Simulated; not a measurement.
# Geometry relaxation of BSiH5S2

The run: geometry relaxation of BSiH5S2. Method and program: RKS PBE0-D4/def2-TZVP.

The geometry: PBE-D4/def2-SVP start. Figures and captions count atoms from 1; the log counts them from 0 in places.

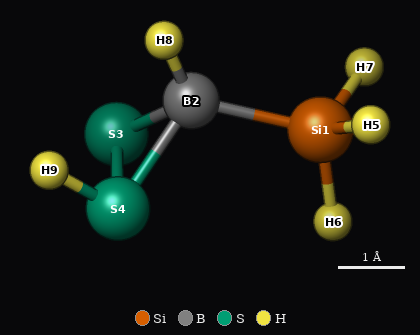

Fig. 1: The input geometry (ball-and-stick view, seen at a tilt; atoms are numbered from 1 in the order of the input).

**The input**
```yaml
crystal:
  periodic: [false, false, false]
  atoms:
    - {symbol: Si, position_ang: [0.398228, 0.600124, -1.264682]}
    - {symbol: B, position_ang: [-0.170673, -0.666471, 0.203818]}
    - {symbol: S, position_ang: [1.104846, -0.979674, 1.604572]}
    - {symbol: S, position_ang: [-0.531114, 0.295644, 1.924535]}
    - {symbol: H, position_ang: [-0.748760, 1.093673, -2.114560]}
    - {symbol: H, position_ang: [1.089515, 1.815529, -0.690606]}
    - {symbol: H, position_ang: [1.379588, -0.074676, -2.192619]}
    - {symbol: H, position_ang: [-0.998223, -1.544210, 0.040500]}
    - {symbol: H, position_ang: [-1.434906, -0.586338, 2.471941]}
basis:
  gaussian: {orbitals: def2-TZVP}
hamiltonian: {xc: pbe0, dispersion: d4}
relax: {f_tol: 0.005, max_steps: 150}
```

Launched with:
```bash
dft run in.yaml --threads 2 --pin off --events-out ev --progress --plain --max-ram 4352MiB
```

**What the program printed**
```
Functional definition: PBE0
  name "PBE0"
  cite "Adamo & Barone, J. Chem. Phys. 110, 6158 (1999) doi:10.1063/1.478522"
  cite "Perdew, Burke & Ernzerhof, Phys. Rev. Lett. 77, 3865 (1996) doi:10.1103/PhysRevLett.77.3865"
  parent pbe
  parameter a = 0.25
  parameter kappa = 0.804
  parameter beta = 0.06672455060314922
  exchange = (1 - a)*pbe_x(kappa = kappa, mu = beta*pi^2/3) + a*exact_x
  correlation = pbe_c(beta = beta)
1199 factors; their error is unknown
mean field evaluation 1: about -30292.3223 eV, gradient 3.0e1 eV
mean field evaluation 2: about -30290.0549 eV, gradient 4.0e1 eV
mean field evaluation 4: about -30295.2529 eV, gradient 2.0e0 eV
mean field evaluation 8: about -30295.2660 eV, gradient 2.1e-2 eV
mean field evaluation 16: about -30295.3437 eV, gradient 7.8e-5 eV
mean field -30295.34365126 eV, -1113.3333442624 hartree, gradient 7.8e-5 eV, S^2 0.000000; 0 other end points of the search recorded, 0 dependent functions left out
the calculation of the forces begins
reference -30295.34368368 eV, -1113.3333454537 hartree; 28, 28 occupied and 144, 144 virtual orbitals, 1199 factors
relax step   1: F+E_penalty+E_count = -30295.56239103 eV  Δ(F+E_penalty+E_count) = +0.000e0 eV  max|allowed force component| = 8.707e-1 eV/Å  Δτ_max = 0.0000 Å  (28 SCF iters, accepted)
these checks for a lower state are left out or cut short: starts, cluster_reference, orbital_swaps, neighbouring_geometries, increment
1199 factors; their error is unknown
mean field -30295.38748330 eV, -1113.3349550600 hartree, gradient 1.9e-5 eV, S^2 0.000000; 0 other end points of the search recorded, 0 dependent functions left out
the calculation of the forces begins
reference -30295.38751562 eV, -1113.3349562479 hartree; 28, 28 occupied and 144, 144 virtual orbitals, 1199 factors
relax step   2: F+E_penalty+E_count = -30295.60697548 eV  Δ(F+E_penalty+E_count) = -4.458e-2 eV  max|allowed force component| = 4.298e-1 eV/Å  Δτ_max = 0.0479 Å  (31 SCF iters, accepted)
these checks for a lower state are left out or cut short: starts, cluster_reference, orbital_swaps, neighbouring_geometries, increment
1199 factors; their error is unknown
mean field -30295.39294550 eV, -1113.3351557921 hartree, gradient 1.6e-5 eV, S^2 0.000000; 0 other end points of the search recorded, 0 dependent functions left out
the calculation of the forces begins
reference -30295.39297779 eV, -1113.3351569788 hartree; 28, 28 occupied and 144, 144 virtual orbitals, 1199 factors
relax step   3: F+E_penalty+E_count = -30295.61279512 eV  Δ(F+E_penalty+E_count) = -5.820e-3 eV  max|allowed force component| = 8.510e-2 eV/Å  Δτ_max = 0.0454 Å  (30 SCF iters, accepted)
these checks for a lower state are left out or cut short: starts, cluster_reference, orbital_swaps, neighbouring_geometries, increment
1199 factors; their error is unknown
mean field evaluation 32: about -30295.3156 eV, gradient 5.9e-1 eV
mean field -30295.39411803 eV, -1113.3351988819 hartree, gradient 1.7e-5 eV, S^2 0.000000; 0 other end points of the search recorded, 0 dependent functions left out
the calculation of the forces begins
reference -30295.39415032 eV, -1113.3352000685 hartree; 28, 28 occupied and 144, 144 virtual orbitals, 1199 factors
relax step   4: F+E_penalty+E_count = -30295.61386727 eV  Δ(F+E_penalty+E_count) = -1.072e-3 eV  max|allowed force component| = 4.304e-2 eV/Å  Δτ_max = 0.0155 Å  (30 SCF iters, accepted)
these checks for a lower state are left out or cut short: starts, cluster_reference, orbital_swaps, neighbouring_geometries, increment
1199 factors; their error is unknown
mean field -30295.39421841 eV, -1113.3352025709 hartree, gradient 2.0e-5 eV, S^2 0.000000; 0 other end points of the search recorded, 0 dependent functions left out
the calculation of the forces begins
reference -30295.39425070 eV, -1113.3352037574 hartree; 28, 28 occupied and 144, 144 virtual orbitals, 1199 factors
relax step   5: F+E_penalty+E_count = -30295.61398535 eV  Δ(F+E_penalty+E_count) = -1.181e-4 eV  max|allowed force component| = 1.687e-2 eV/Å  Δτ_max = 0.0023 Å  (25 SCF iters, accepted)
these checks for a lower state are left out or cut short: starts, cluster_reference, orbital_swaps, neighbouring_geometries, increment
1199 factors; their error is unknown
mean field -30295.39431360 eV, -1113.3352060689 hartree, gradient 1.7e-5 eV, S^2 0.000000; 0 other end points of the search recorded, 0 dependent functions left out
the calculation of the forces begins
reference -30295.39434588 eV, -1113.3352072554 hartree; 28, 28 occupied and 144, 144 virtual orbitals, 1199 factors
relax step   6: F+E_penalty+E_count = -30295.61405338 eV  Δ(F+E_penalty+E_count) = -6.803e-5 eV  max|allowed force component| = 4.787e-3 eV/Å  Δτ_max = 0.0087 Å  (32 SCF iters, accepted)
1199 factors; their error is unknown
mean field evaluation 64: about -30295.3943 eV, gradient 1.5e-2 eV
```

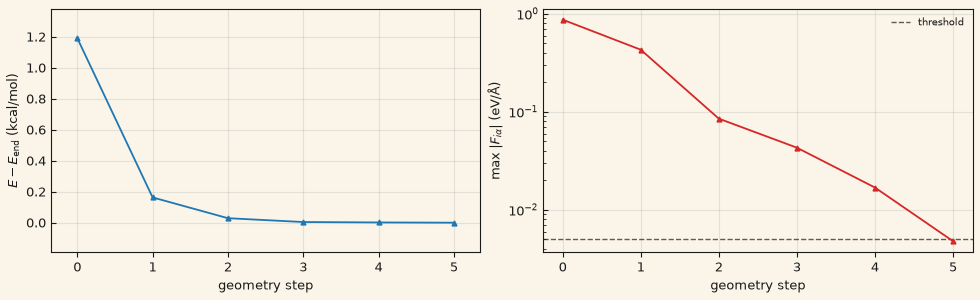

Fig. 2: Progress of the relaxation, step by step (the first geometry is step 0 here and step 1 in the log).

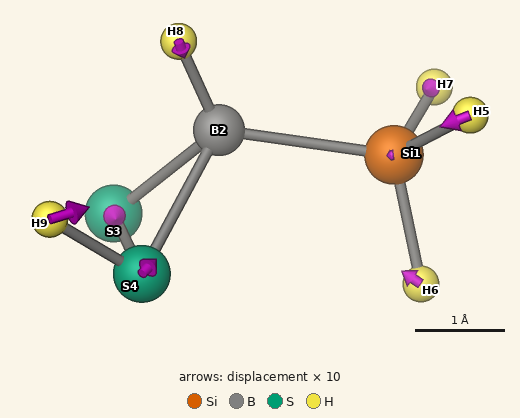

Fig. 3: The starting structure with the displacements as pink arrows, magnified 10 times (ball-and-stick view, seen at a tilt). The two geometries are laid on each other by the best rigid fit. After 5 geometry steps the energy has fallen by 1.19 kcal/mol. The largest force component goes from 0.87 to 0.0048 eV/Å. The largest move after the best rigid fit is that of H9, 0.053 Å. Largest moves by element: H 0.053 Å, S 0.034 Å, Si 0.009 Å, B 0.005 Å. Distances before and after: S3–S4 2.099 → 2.045 Å, B2–S4 2.004 → 1.976 Å, S4–H9 1.376 → 1.352 Å, B2–H8 1.217 → 1.196 Å. (Atoms are counted from 1 in the order of the input.)

```
mean field -30295.39431360 eV, -1113.3352060689 hartree, gradient 1.8e-5 eV, S^2 0.000000; 1 other end points of the search recorded, 0 dependent functions left out
the calculation of the forces begins
reference -30295.39434588 eV, -1113.3352072554 hartree; 28, 28 occupied and 144, 144 virtual orbitals, 1199 factors
Total energy: -30295.61408567 eV, -1113.3432825436 hartree
Atom 0 at     0.397717     0.595718    -1.256648 Å, force     0.001423    -0.002165     0.004787 eV/Å
Atom 1 at    -0.168274    -0.662911     0.201510 Å, force     0.000307     0.003917    -0.003685 eV/Å
Atom 2 at     1.075846    -0.963279     1.609461 Å, force    -0.000752     0.000137    -0.000124 eV/Å
Atom 3 at    -0.516759     0.287017     1.898850 Å, force     0.000329    -0.000303     0.000543 eV/Å
Atom 4 at    -0.747960     1.083482    -2.077881 Å, force    -0.001618    -0.000697     0.000359 eV/Å
Atom 5 at     1.081852     1.790946    -0.680940 Å, force     0.000416    -0.000171    -0.000633 eV/Å
Atom 6 at     1.358469    -0.071479    -2.181111 Å, force    -0.000521     0.000183    -0.000193 eV/Å
Atom 7 at    -0.978353    -1.529075     0.045031 Å, force     0.000422    -0.001830    -0.001090 eV/Å
Atom 8 at    -1.414039    -0.576819     2.424626 Å, force    -0.000005     0.000927     0.000036 eV/Å
Dipole moment:    -0.335720    -0.033578     0.460444 e Å
```

**Trajectory as extended XYZ (Å, eV, eV/Å), 6 frames, from step=1 to step=6**
```
9
Properties=species:S:1:pos:R:3:forces:R:3 step=1 energy=-30295.56239
Si    0.3982    0.6001   -1.2647    0.0831   0.1431  -0.1396
B    -0.1707   -0.6665    0.2038   -0.1492  -0.1820   0.0976
S     1.1048   -0.9797    1.6046   -0.8321   0.5010  -0.0295
S    -0.5311    0.2956    1.9245    0.2762  -0.8707  -0.0509
H    -0.7488    1.0937   -2.1146    0.2250  -0.1186   0.1989
H     1.0895    1.8155   -0.6906   -0.1522  -0.2622  -0.1062
H     1.3796   -0.0747   -2.1926   -0.2098   0.1256   0.2061
H    -0.9982   -1.5442    0.0405    0.3272   0.3325   0.0822
H    -1.4349   -0.5863    2.4719    0.4319   0.3313  -0.2587
9
Properties=species:S:1:pos:R:3:forces:R:3 step=2 energy=-30295.60697
Si    0.3987    0.6002   -1.2609    0.0122   0.0038  -0.0230
B    -0.1776   -0.6603    0.1955   -0.0086  -0.0324   0.1466
S     1.0740   -0.9640    1.6071   -0.1783   0.1633  -0.0898
S    -0.5244    0.2986    1.9094    0.0203  -0.4298  -0.0157
H    -0.7438    1.0826   -2.0972    0.0613  -0.0186   0.0403
H     1.0821    1.8009   -0.6845   -0.0401  -0.0627  -0.0280
H     1.3704   -0.0784   -2.1729   -0.0541   0.0440   0.0429
H    -0.9950   -1.5278    0.0396    0.0925   0.1032   0.0243
H    -1.3959   -0.5982    2.4468    0.0947   0.2294  -0.0976
9
Properties=species:S:1:pos:R:3:forces:R:3 step=3 energy=-30295.61280
Si    0.3954    0.5971   -1.2555   -0.0094  -0.0371   0.0120
B    -0.1687   -0.6662    0.1970    0.0295   0.0851   0.0717
S     1.0819   -0.9635    1.6008   -0.0149  -0.0518   0.0014
S    -0.5067    0.2838    1.9055   -0.0258   0.0562  -0.0600
H    -0.7450    1.0808   -2.0827   -0.0299   0.0109  -0.0192
H     1.0735    1.7920   -0.6781    0.0202   0.0293   0.0170
H     1.3600   -0.0726   -2.1704    0.0290  -0.0059  -0.0349
H    -0.9826   -1.5270    0.0473   -0.0238  -0.0441  -0.0064
H    -1.4194   -0.5708    2.4191    0.0251  -0.0426   0.0185
9
Properties=species:S:1:pos:R:3:forces:R:3 step=4 energy=-30295.61387
Si    0.3969    0.5963   -1.2575   -0.0041  -0.0055   0.0011
B    -0.1720   -0.6624    0.1985    0.0053   0.0203   0.0430
S     1.0757   -0.9641    1.6028    0.0083  -0.0097   0.0003
S    -0.5134    0.2870    1.9042   -0.0096  -0.0161  -0.0316
H    -0.7441    1.0807   -2.0865   -0.0066   0.0030  -0.0026
H     1.0761    1.7924   -0.6793    0.0044   0.0077   0.0029
H     1.3639   -0.0712   -2.1748    0.0030  -0.0017  -0.0038
H    -0.9842   -1.5268    0.0465   -0.0067  -0.0061  -0.0056
H    -1.4103   -0.5785    2.4290    0.0061   0.0080  -0.0036
9
Properties=species:S:1:pos:R:3:forces:R:3 step=5 energy=-30295.61398
Si    0.3967    0.5962   -1.2570    0.0018  -0.0024  -0.0029
B    -0.1716   -0.6622    0.1998   -0.0038   0.0064   0.0169
S     1.0760   -0.9654    1.6036    0.0018   0.0002   0.0048
S    -0.5135    0.2870    1.9019    0.0015  -0.0126  -0.0147
H    -0.7451    1.0807   -2.0856   -0.0010   0.0003   0.0023
H     1.0764    1.7929   -0.6791   -0.0002   0.0009  -0.0005
H     1.3637   -0.0711   -2.1750   -0.0018   0.0015  -0.0001
H    -0.9840   -1.5269    0.0468    0.0003   0.0006  -0.0054
H    -1.4102   -0.5777    2.4277    0.0014   0.0050  -0.0004
9
Properties=species:S:1:pos:R:3:forces:R:3 step=6 energy=-30295.61405
Si    0.3977    0.5957   -1.2566    0.0014  -0.0022   0.0048
B    -0.1683   -0.6629    0.2015    0.0003   0.0039  -0.0037
S     1.0758   -0.9633    1.6095   -0.0008   0.0001  -0.0001
S    -0.5168    0.2870    1.8988    0.0003  -0.0003   0.0005
H    -0.7480    1.0835   -2.0779   -0.0016  -0.0007   0.0004
H     1.0819    1.7909   -0.6809    0.0004  -0.0002  -0.0006
H     1.3585   -0.0715   -2.1811   -0.0005   0.0002  -0.0002
H    -0.9784   -1.5291    0.0450    0.0004  -0.0018  -0.0011
H    -1.4140   -0.5768    2.4246    0.0000   0.0009   0.0000
```

**Results in brief**

```tsv
quantity	value
outcome	converged
total energy	−30295.6141 eV
mean-field energy	−30295.3943 eV
dispersion energy	−0.2197 eV
SCF solution under orbital rotations	stable
largest force (length of the vector) at the end	0.005 eV/Å
dipole moment	2.74 D
hardware	2 threads of Arm Neoverse N1, 23 GiB of memory available, shared host
wall time	54 s (CPU time 1.7 min)
peak memory	0.42 GiB
```
